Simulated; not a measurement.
# C: rattled cells, part 2 of 2

This session takes C and sets out to compute energies and forces of randomly disturbed cells.

DFT PBE, scalar-relativistic, plane waves, PAW. Earlier steps stand in the parts before.

## Step 10: At rms move = 0.106 Å

A COD entry behind a cell of this session may itself be a prediction, so a difference from it is no test against experiment.

Input file input.yaml:

```yaml
crystal:
  lattice:
    - [2.6377560623, 0.0051567235, -0.1252944022]
    - [-1.3144121776, 2.1030465616, 0.0352207366]
    - [-0.4092078006, -0.1034311685, 8.3951023622]
  atoms:
    - { symbol: C, position: [-0.0144548158, 0.0088304595, 0.0898764641] }
    - { symbol: C, position: [-0.0125646132, 0.0084779834, 0.6090079027] }
    - { symbol: C, position: [-0.0220384333, -0.0256739981, 0.4165916345] }
    - { symbol: C, position: [0.0509724189, 0.0266254581, 0.9106051368] }
    - { symbol: C, position: [0.3093601769, 0.6740181141, 0.1579461091] }
    - { symbol: C, position: [0.6832008142, 0.3590663846, 0.6467580612] }
    - { symbol: C, position: [0.3138260238, 0.616071562, 0.3384288833] }
    - { symbol: C, position: [0.6916984286, 0.3325840364, 0.8307858083] }
basis:
  ecutwfc: 420
kpoints:
  mp_grid: { grid: [12, 12, 4] }
hamiltonian:
  xc: pbe
scf:
  occupations: { method: gaussian, width: 0.05 }
output:
  forces: true
  stress: true
  eigenvalues: true
```

On the command line:

```
> dft run input.yaml --threads 2 --pin off --max-ram 5120MiB --backend cpu --events-out ev --progress --plain --runs-dir out
```

What it wrote, cut to the lines that bear on the results:

```text
[...]
SCF converged after 6 iterations
Free energy (F): -2003.479344 eV
[...]
E sigma→0 (E₀):  -2003.479344 eV
Fermi energy:    14.864988 eV
[...]
--- Forces (eV/Å), atoms counted from 1 ---
  atom   1  C      0.62876695    -0.00203963     0.92532957
  atom   2  C      1.47542591     2.15923653    -7.49362344
  atom   3  C      0.10528914    -0.50353066    -3.46180660
  atom   4  C     -1.87842762    -1.75434302    -4.07512629
  atom   5  C      0.88992049    -0.56455153    -1.22635672
  atom   6  C     -1.03705149    -2.81899431     5.42083582
  atom   7  C     -0.76941825     1.81963239     4.32200213
  atom   8  C      0.58549706     1.66459915     5.58872962
[...]
--- Stress (GPa, compression-positive) ---
      -39.135433      -2.857947      39.883513
       -2.857946      44.090998       5.563103
       39.883511       5.563102      -9.099866
  P = ⅓ Tr σ = -1.3814 GPa (-13.814 kbar)
--- Band table (eV; the first three rows and the last of 292) ---
  k-point 0: bands = ["-8.5764", "-7.0548", "-6.0995", "-2.5656", "-0.4789", "5.5741", "6.7451", "9.0759", "9.5659", "10.4250", "11.1701", "11.9394", "12.3907", "13.0369", "13.7668", "14.0317", "16.8371", "17.4394", "18.1304", "18.8503", "19.4855", "20.2096", "20.8020"]
[...]
```

It took 8.4 s on 2 threads of Intel Xeon Platinum 8488C (Sapphire Rapids), shared host; peak memory 0.62 GiB.

## Step 11: rms move = 0.037 Å

Input file input.yaml:

```yaml
crystal:
  lattice:
    - [2.5217706419, 0.0457007651, 0.1058516869]
    - [-1.2213072974, 2.0409589974, -0.1153944038]
    - [0.3457084691, -0.2355825407, 8.3450538888]
  atoms:
    - { symbol: C, position: [0.0059943645, 0.0054398273, 0.0952614706] }
    - { symbol: C, position: [0.0022225295, 0.0023005527, 0.5969243686] }
    - { symbol: C, position: [-0.000412298, 0.0065549154, 0.4056244499] }
    - { symbol: C, position: [-0.000571386, 0.0068946355, 0.9013919877] }
    - { symbol: C, position: [0.325769012, 0.6507021015, 0.1594485333] }
    - { symbol: C, position: [0.6658402795, 0.3411245642, 0.6609149563] }
    - { symbol: C, position: [0.3289917114, 0.652013562, 0.3379534648] }
    - { symbol: C, position: [0.6721657871, 0.3349698415, 0.8424807689] }
basis:
  ecutwfc: 420
kpoints:
  mp_grid: { grid: [12, 12, 4] }
hamiltonian:
  xc: pbe
scf:
  occupations: { method: gaussian, width: 0.05 }
output:
  forces: true
  stress: true
  eigenvalues: true
```

On the command line:

```
> dft run input.yaml --threads 2 --pin off --max-ram 5120MiB --backend cpu --events-out ev --progress --plain --runs-dir out
```

What it wrote, cut to the lines that bear on the results:

```text
Warning: RAYON_NUM_THREADS=2 ignored (pool sized by the plan → 2); use --threads N
[...]
Pseudopotentials: kind: paw
Pseudopotential: C, paw, valence charge 4, recommended cutoff 420 eV (normal), C.paw
Functional definition: PBE
[...]
Crystal: 8 atoms, lattice volume = 43.302 Å³
Basis set: ecut = 420 eV, 823 PW (Γ), exchange–correlation on 36×32×120 points (8 copies of the dense FFT grid, shifted against one another)
Bands: 24, of which v1, the nominal top of the filled ones, is band 16 counted from 1 (15 counted from 0)
Symmetry: 1 space group operations
Space group: P1 (ITA 1), of the structure as read, at distance tolerance 3.5e-5 Å
k-points: 292 of 576 (time reversal used)
[...]
SCF iter   1: F=—  HF=-2004.662625 eV  |F-HF|=—  |Δ(HF+E_count)|=         —  Δρ=5.15e-3  dr2=6.04e-3  ethr=1.77e-3  ⟨swp⟩=5.9  Hψ=34271  notcnv=0  defer=124
[...]
SCF iter   6: F=-2004.662128 eV  HF=-2004.662128 eV  |F-HF|=3.48e-10  |Δ(HF+E_count)|=   8.93e-8  Δρ=3.34e-6  dr2=3.49e-9  ethr=2.29e-10  ⟨swp⟩=5.8  Hψ=27215  notcnv=0
[...]
SCF converged after 6 iterations
Free energy (F): -2004.662128 eV
[...]
E sigma→0 (E₀):  -2004.662128 eV
Fermi energy:    16.425491 eV
[...]
--- Forces (eV/Å), atoms counted from 1 ---
  atom   1  C     -0.25112169    -2.73471045    -1.45648525
  atom   2  C      0.00698039     0.30051017    -1.18688556
  atom   3  C      0.28543291    -1.43133800     0.21543239
  atom   4  C      0.59194568     0.48207442     2.60748034
  atom   5  C      0.19878726     2.81722497    -1.58096787
  atom   6  C     -0.03897536    -0.35347267    -1.68104929
  atom   7  C     -0.05424468     1.37574891     2.86314813
  atom   8  C     -0.73880602    -0.45603901     0.21932716
[...]
--- Stress (GPa, compression-positive) ---
        4.506089     -22.190680     -39.914953
      -22.190681      80.398986      29.688952
      -39.914954      29.688953       5.753881
  P = ⅓ Tr σ = 30.2197 GPa (302.197 kbar)
--- Band table (eV; the first three rows and the last of 292) ---
[... band rows left out ...]
[...]
```

Wall time 7.8 s (2 threads of Intel Xeon Platinum 8488C (Sapphire Rapids), shared host); peak memory 0.6 GiB.

## Step 12: All points together

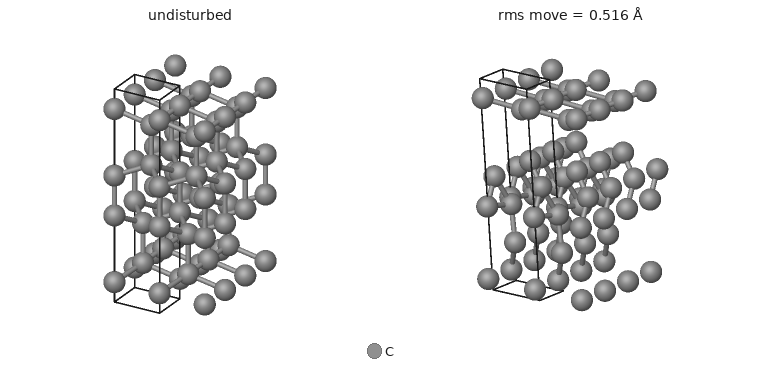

The undisturbed cell and the costliest point of the scan, at one scale, with neighbouring cells.

All points in order; energies are free energies above the reference cell:

```csv
rms move (Å),ΔE (meV/atom),largest force (eV/Å),shortest distance (Å),pressure (GPa),gap on the mesh (eV)
0.000,0.0,0.33,1.54,2.3,4.42
0.037,213.4,3.24,1.41,30.2,2.88
0.042,42.9,2.79,1.47,4.0,3.63
0.106,361.3,7.94,1.41,-1.4,1.67
0.161,599.8,12.23,1.31,35.5,0.22
0.276,1332.2,26.79,1.10,50.4,0.00
0.433,2706.4,33.28,1.10,109.7,0.00
0.478,2335.2,18.33,1.14,73.9,0.00
0.516,3371.4,23.68,1.11,140.8,0.00
```

Where the gap reads zero, the mesh chosen for the insulator is on the coarse side.

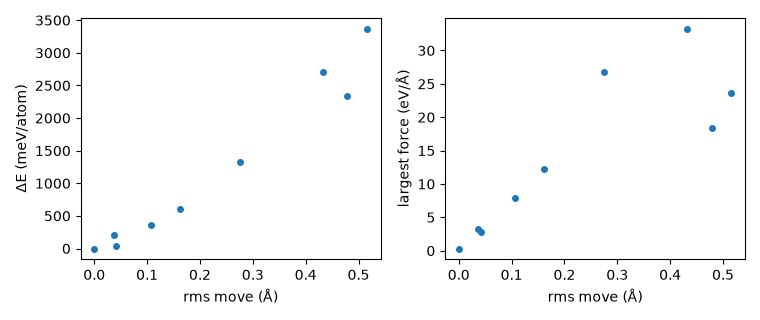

ΔE and largest force along the scan.

## Step 13: Outcome

What follows sums up all 2 parts.

```
      quantity                                      value
costliest cell  3371.4 meV/atom at an rms move of 0.516 Å
```

The cost runs from 42.9 to 3371.4 meV/atom. Energy over the square of the rms move lies between 10.2 and 158.5 eV/Å² per atom; a harmonic solid under isotropic random moves would keep it roughly constant, while strain and close contacts change it. The gap on the mesh, 4.42 eV at the start, reads zero at rms move = 0.276. Where forces pass 15 eV/Å atoms stand far too close, the PAW spheres overlap strongly and those numbers are rough.
